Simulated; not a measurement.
# Li_Al (−1) in a 80-atom cell of Al2O3 (R-3c), part 2 of 2

One charge state (−1) of a substitutional impurity in Al2O3 (R-3c), run in a cell of 80 host atoms with 1 Al taken out and 1 Li put in.

Plane-wave PAW DFT, PBEsol; relaxation and single points of a defect supercell at fixed charge in a uniform background.

So far: Starting point; Relaxing the atoms, PBEsol.

## 2. Relaxing the atoms, PBEsol (continued)

Level of this step: plane-wave PAW DFT, PBEsol; relaxation of all atoms of a defect supercell at fixed charge in a uniform background; PAW set soft_1.

Relaxation path:

```csv
step,energy less that of the first step (eV),largest force component (eV/Å)
1,0.0000,2.2577
2,-1.7666,1.2447
3,-2.6291,0.3916
4,-2.7339,0.3065
5,-2.7450,0.0435
6,-2.7453,0.0310
7,-2.7456,0.0081
```

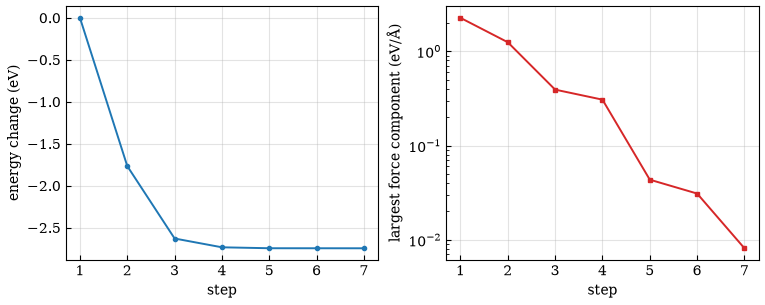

Energy and largest force along the relaxation.

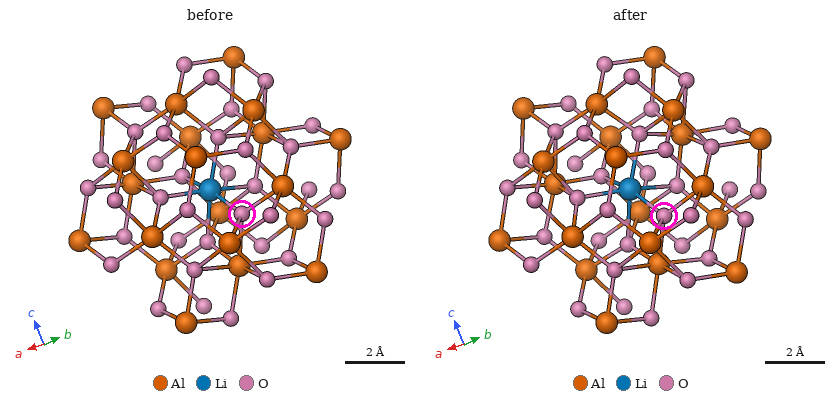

Before and after: the atoms that start within 5 Å of the centre. O26, which moves most, is ringed if it is among them.

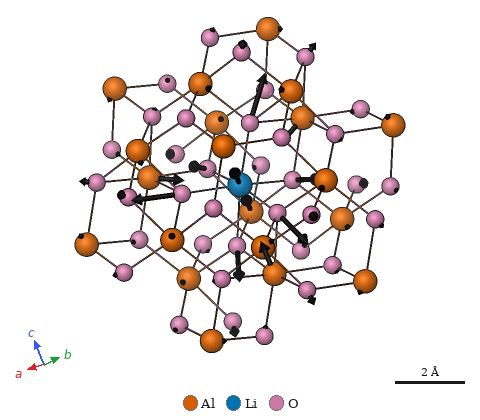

Displacements in the relaxation from the typed sites near the centre, exaggerated, the mean shift taken out; the longest in the cell stands for 0.12 Å.

The atoms that moved most (Å, from the sites as typed, ahead of the random displacement, the mean shift of all atoms taken out):

```csv
atom,dx,dy,dz,length
O26,-0.040,0.108,0.030,0.119
O20,-0.073,-0.089,0.030,0.119
O49,0.113,-0.019,0.030,0.119
Li2,0.000,0.000,0.108,0.108
Al1,0.000,0.000,0.104,0.104
O47,0.025,0.054,-0.083,0.102
O25,-0.059,-0.005,-0.083,0.102
O18,0.034,-0.048,-0.082,0.102
```

The largest force component ends at 0.0081 eV/Å, within the tolerance of 0.02 eV/Å. The energy fell by 2.75 eV, counted from the randomly displaced start.

Neighbours of Li2 at the end:

```csv
atom,distance (Å)
O49,1.932
O20,1.932
O26,1.933
O18,2.147
O25,2.148
O47,2.148
Al1,2.660
Al53,2.748
Al33,2.749
Al63,2.749
```

## 3. Single point on the relaxed structure

Defect states can disperse in a cell of this size, so the energy is taken again at a 2×2×2 shifted mesh, on the relaxed structure. This run also reports how far each state near the gap is spread, and the spin density at the nuclei.

The sampling is now a 2×2×2 shifted mesh.

qm1_M1.point/input.yaml reads:

```yaml
crystal:
  checkpoint: "../qm1_M1.relax.run"
  host: checkpoint
total_charge: -1
basis:
  ecutwfc: 420
  xc_grid: 2
hamiltonian:
  xc: pbesol
  pseudopotentials: { kind: paw, paw: { folder: soft_1 }, xc_functional: pbe }
kpoints:
  mp_grid: { grid: [2, 2, 2], shift: [0.5, 0.5, 0.5] }
magnetization:
  spin_polarized: true
  initial_magnetization: 1
  spin_locking: { lock_magnetization: hard }
scf:
  occupations: { method: fermi_dirac, width: 0.01 }
  max_iter: 60
output:
  forces: true
  eigenvalues: true
  charged_corrections:
    epsilon: [3.29, 3.29, 3.26]
    static_epsilon: [9.66, 9.66, 11.75]
    defect_position: [0.426023, 0.426023, 0.426023]
  eigenstates: { localisation: true }
  populations: true
  efg: {}
checkpoint:
  read: "../qm1_M1.relax.run"
  write: "../qm1_M1.point.run"
  compress: false
  write_wavefunctions: false
  write_every: 100000
```

Launch:

```
> dft run input.yaml --threads 4 --pin off --max-ram 7536MiB --backend cpu --events-out ev --progress --plain --runs-dir out
```

Numbers of over 12 decimals in the logs are rounded to 6 here.

Log:

```text
[...]
crystal.checkpoint: the structure is that of <dir>, a `relax` run, at its step 7: its result, under pbesol at a charge of -1 e; 80 atoms read, 0 with a starting moment; crystal.structure_sha256 for this input is
[...]
Crystal: 80 atoms, lattice volume = 684.717 Å³
Basis set: ecut = 420 eV, 13355 PW (Γ), exchange–correlation on 144×144×144 points (8 copies of the dense FFT grid, shifted against one another)
Bands: 273, of which v1, the nominal top of the filled ones, is band 193 counted from 1 (192 counted from 0)
Symmetry: 1 space group operations
[...]
k-points: 4 of 8 (time reversal used)
[...]
Stability of the state it starts from, as read at its close in the collinear treatment: not read negative (Ritz values of 1 − χ₀K, real part plus size of imaginary part, from 1.1 to 1.2, by its mixing steps under no symmetry); [...]
Starting moments: Σ|m| = 1 μB on 80 of 80 sites; this step starts from the density that it was given
[...]
iter 1 solved again at ethr=1.05e-6 eV; its pass at ethr=3.10e-3 eV (dr2=4.05e-3 eV) is discarded
[...]
SCF iter  13: F=-43494.873307 eV  HF=-43494.873307 eV  |F-HF|=9.17e-10  |Δ(HF+E_count)|=  9.90e-10  Δρ=3.44e-7 (↑9.05e-8 ↓3.44e-7)  dr2=1.23e-9  dr2_m=1.38e-10  M=1.000 μB ∫|m|=1.073 μB  ethr=3.60e-12  ⟨swp⟩=2.0  Hψ=3400  notcnv=0
SCF 1 converged in 13 iterations: F = -43494.873307 eV  dr2 = 1.23e-9
[...]
SCF converged after 13 iterations
[...]
Magnetization: 1.0000 μB (193.0000 up, 192.0000 down)
Absolute magnetization: 1.0729 μB (∫|ρ↑−ρ↓|, with the PAW one-centre terms)
[...]
Per-site moments (μB) at R_I (Å): [(-0.000699473, 0.783815), (0.00111491, 0.796936), (-0.000107031, 0.767391), [... 77 left out ...]
Free energy (F): -43494.873307 eV
[...]
Internal energy: -43494.870724 eV  (E = F + TS)
E sigma→0 (E₀):  -43494.872016 eV
Entropy (-TS):   -0.002583 eV (-0.032 meV/atom)
Fermi energy:    7.558860 (↑ 10.589063, ↓ 7.558860) eV
[...]
--- Forces (eV/Å), atoms counted from 1 ---
  atom   1  Al    -0.00047035     0.00123941     0.00848410
  atom   2  Li    -0.00063672     0.00018279     0.00060097
  [... 15 atoms left out ...]
  atom  18  O      0.01157742    -0.00322946     0.00958430
  [... 1 atom left out ...]
  atom  20  O     -0.00619371     0.01076077     0.00347739
  [... 4 atoms left out ...]
  atom  25  O     -0.00853456    -0.00911611     0.01016100
  atom  26  O      0.01414300    -0.00021117     0.00543220
  [... 20 atoms left out ...]
  atom  47  O     -0.00359781     0.01077280     0.01050969
  [... 1 atom left out ...]
  atom  49  O     -0.00636461    -0.01307737     0.00566439
  [... 3 atoms left out ...]
  atom  53  Al    -0.03723368     0.02447139     0.01758330
  [... 9 atoms left out ...]
  atom  63  Al    -0.00383529    -0.04708620     0.01984964
  [... 17 atoms left out ...]
  max |Σ_I F_I| component: 3.04e-6 eV/Å
--- PAW observables at the nuclei: V_zz in 10²¹ V/m², potentials from the cell's mean, atoms counted from 1 ---
  atom   1  Al V_zz =    +0.213157   η = 0.0070   by run symmetry: allowed
            electrostatic potential = -1231.539539 V   contact ρ = 10081.549505 e/Å³   contact ρ_s (e/Å³): all electrons -0.040096, valence -0.040631
  atom   2  Li V_zz =    +0.056052   η = 0.0104   by run symmetry: allowed
[...]
atom  18  O  V_zz =    -2.599976   η = 0.8793   by run symmetry: allowed
[...]
atom  20  O  V_zz =    -2.488154   η = 0.9332   by run symmetry: allowed
[...]
atom  25  O  V_zz =    -2.582806   η = 0.8835   by run symmetry: allowed
[...]
atom  26  O  V_zz =    -2.493852   η = 0.9167   by run symmetry: allowed
[...]
atom  47  O  V_zz =    -2.591735   η = 0.8809   by run symmetry: allowed
[...]
atom  49  O  V_zz =    -2.497888   η = 0.9212   by run symmetry: allowed
[...]
atom  53  Al V_zz =    +0.636187   η = 0.5318   by run symmetry: allowed
[...]
atom  63  Al V_zz =    +0.633913   η = 0.5346   by run symmetry: allowed
[...]
F Makov-Payne    = n/a  (the rows are of the electrons' constant alone; dft place-levels tells what screens the charge)
[...]
--- Band table (eV; the first three rows and the last of 8) ---
[...]
[... further k-points left out ...]
--- Löwdin populations: 80 sites ---
  site symbol       q [e]    m [muB]
     0     Al      1.7863    -0.0045
     1     Li      2.1673    -0.0026
  [... 15 atoms left out ...]
    17      O      6.7873     0.1031
  [... 1 atom left out ...]
    19      O      6.8067     0.1109
  [... 4 atoms left out ...]
    24      O      6.7868     0.1040
    25      O      6.8057     0.1127
  [... 20 atoms left out ...]
    46      O      6.7870     0.1036
  [... 1 atom left out ...]
    48      O      6.8063     0.1116
  [... 3 atoms left out ...]
    52     Al      1.7705    -0.0040
  [... 9 atoms left out ...]
    62     Al      1.7705    -0.0040
  [... 17 atoms left out ...]
  spilling = 0.007978 (of n_electrons = 385.000000)
```

Wall time 3.1 min (4 threads of Arm Neoverse V1, shared host); peak memory 4 GiB.

In the SCF lines HF is the Harris–Foulkes energy and dr2 the Hartree energy of the density residual, in eV; the loop may stop once dr2 is under the threshold and the program's other checks hold. Hψ counts applications of the Hamiltonian.

Under PBEsol at a 2×2×2 shifted mesh the largest force component on this structure is 0.05 eV/Å.

From eigenstates.tsv, first k-point; energies on the run's zero. The participation number counts the atoms that a state is spread over, of 80; bands count from 0.

```csv
spin,band,energy (eV),occupation,participation,largest share on,share
down,186,7.152,1.00,24.3,O20,0.09
down,187,7.183,1.00,42.1,O6,0.05
down,188,7.406,1.00,12.0,O18,0.16
down,189,7.434,1.00,23.0,O18,0.08
down,190,7.453,1.00,12.5,O25,0.15
down,191,7.538,0.89,14.2,O20,0.13
down,192,7.609,0.01,16.2,O26,0.10
down,193,13.756,0.00,78.2,O37,0.01
down,194,15.223,0.00,77.9,O15,0.02
down,195,16.229,0.00,65.4,Al12,0.02
down,196,16.405,0.00,57.5,O16,0.03
up,187,7.131,1.00,41.3,O6,0.05
up,188,7.275,1.00,14.4,O25,0.14
up,189,7.285,1.00,18.0,O18,0.11
up,190,7.315,1.00,32.0,O49,0.06
up,191,7.389,1.00,25.7,O26,0.09
up,192,7.427,1.00,20.6,O18,0.09
up,193,13.745,0.00,78.3,O37,0.01
up,194,15.211,0.00,78.0,O15,0.02
up,195,16.222,0.00,65.5,Al12,0.02
up,196,16.399,0.00,57.8,O16,0.03
up,197,16.461,0.00,73.4,Al51,0.02
```

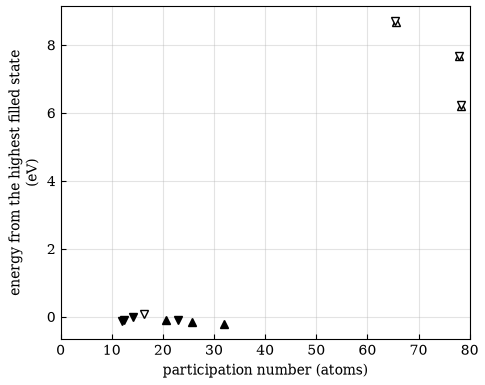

States next to the filling edge at the first k-point: energy against spread. Filled marks are occupied, open marks empty; triangles up and down are the spins.

Valence electrons by atom (Löwdin), nearest atoms first, with the excess over far atoms of the same element, which can also hold differences between inequivalent host sites (the log counts sites from 0):

```csv
atom,distance from the centre (Å),electrons,excess
Li2,0.11,2.167,-
O49,1.97,6.806,0.032
O26,1.98,6.806,0.031
O20,1.98,6.807,0.032
O47,2.07,6.787,0.012
O18,2.07,6.787,0.013
O25,2.08,6.787,0.012
Al1,2.55,1.786,0.032
```

The largest moments in the atoms' spheres: O26 0.09, O49 0.09, O20 0.09, O25 0.08, O47 0.08, O18 0.08 μB.

Isotropic hyperfine couplings from the contact spin densities (Fermi contact term with core polarisation, no dipolar part), the largest:

```csv
atom,isotope,distance from the centre (Å),contact spin density (e/Å³),A (MHz)
Al63,27Al,2.73,-0.0425,-7.3
Al33,27Al,2.73,-0.0422,-7.3
Al53,27Al,2.72,-0.0422,-7.3
Al71,27Al,5.76,-0.0413,-7.1
Al1,27Al,2.55,-0.0401,-6.9
Al64,27Al,3.50,-0.0285,-4.9
Al54,27Al,3.49,-0.0283,-4.9
Al34,27Al,3.51,-0.0281,-4.9
O26,17O,1.98,0.0512,-4.6
O49,17O,1.97,0.0508,-4.6
```

From the caveats of place-levels on the PBEsol run of this state at a 2×2×2 shifted mesh, each cut to its opening words:

- charge −1 (1 μB): it parts from the run at its places by a charge that spreads by about 2.6 Å along one vector (1.4 Å or more is wide), by its potential at epsilon [3.29, 3.29, [...]

## 4. What came out

```
charge                                                                 : −1
total moment                                                           : 1.00 μB, locked in the input
energy gained in the first finished relaxation of this state as set up : 2.75 eV, from the randomly displaced start
largest displacement from the ideal sites                              : 0.12 Å
neighbours of Li2                                                      : O 1.93, O 1.93, O 1.93, O 2.15, O 2.15, O 2.15 Å
correction by place-levels, image charge and alignment (PBEsol)        : 0.42 eV
move of Li2 off its site                                               : 0.11 Å
states at the filling edge                                             : filled in part
largest moment in an atom's sphere                                     : 0.09 μB on O26; 5 others come within a tenth of that
```

**Reading.** At charge −1 the cell relaxes by 2.75 eV from its start (a figure that depends in part on that start) in its first finished relaxation; after the last one (PBEsol) atoms stand up to 0.12 Å from the ideal sites. place-levels (PBEsol) holds charge −1 at 1 μB, and puts (0/−1) at 0.38 eV and (−1/−2) at 0.93 eV above the valence top, with a gap of 6.04 eV. The energy fell by 2.746 eV from the randomly displaced start; against the sites as typed, O26 ends farthest off, by 0.12 Å, once the mean shift is taken out. Against a neutral run at the same places, place-levels reads the difference in charge as wide (2.61 Å where it is widest against the cell, wide from 1.36 Å); the carrier so read can be that of either run. Under PBEsol at a 2×2×2 shifted mesh, some levels at the filling edge are filled in part, under a smearing of 0.01 eV. What this leaves open: PBEsol makes the gap too small and tends to spread out bound carriers.

[Logs are printed without paths, hosts, clocks, repeated set-up lines and the standing remarks that a program may print on its own settings, such as how far it seeks lower states.]

[Hosts, paths, dates, database ids (printed as entryN), source tags and the programs' standing remarks are cut or masked in the printed files.]

[A defect's name tells the site on which it was built; relaxed atoms can leave that site.]

[For some hosts the program warned that the k-mesh of the response run may be too coarse for force constants and the static dielectric constant; such warnings are not shown here.]
